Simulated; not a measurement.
# Optical absorption of SrO by PBE, LDA and r²SCAN

SrO in the cubic space group Fm3̄m; a = 5.133 Å. The same cell was run with PBE, LDA and r²SCAN on 10 × 10 × 10 k-points, for independent particles. The plot shows ε₂.

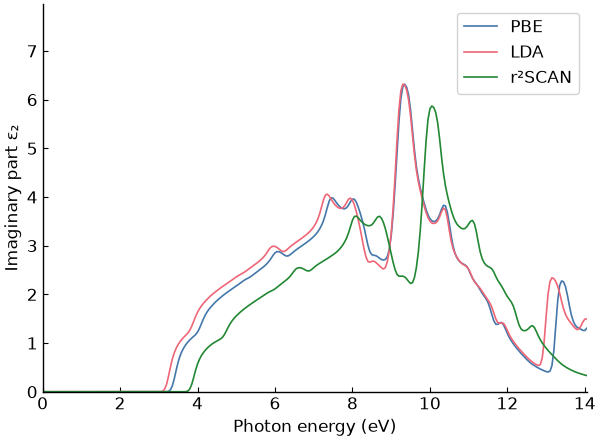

```
functional  smallest vertical gap (eV)    ε∞  one peak of ε₂ (eV)
       PBE                        3.38  3.95                  9.3
       LDA                        3.23  4.08                  9.3
    r²SCAN                        3.86  3.59                 10.1
```

r²SCAN opens the widest vertical gap, 3.86 eV, 0.63 eV more than LDA, and has the lowest ε∞. Small bumps can be left over from the k-mesh. Excitons are missing, so measured absorption is stronger near its onset. Local fields are left out. All of these functionals as a rule give too small a gap.

Unless a measurement is named, the values are calculated.

Wall times of the underlying runs (SCF and optical response, SrO, 2 atoms, k-mesh 8×8×8, dense mesh 10×10×10), all on 4 threads of Intel Xeon Platinum 8488C (Sapphire Rapids), shared host:

| level | cutoff | wall time |
| --- | --- | --- |
| PBE | 420 eV | 3.1 s |
| LDA | 420 eV | 3 s |
| r2SCAN | 500 eV | 4.9 s |
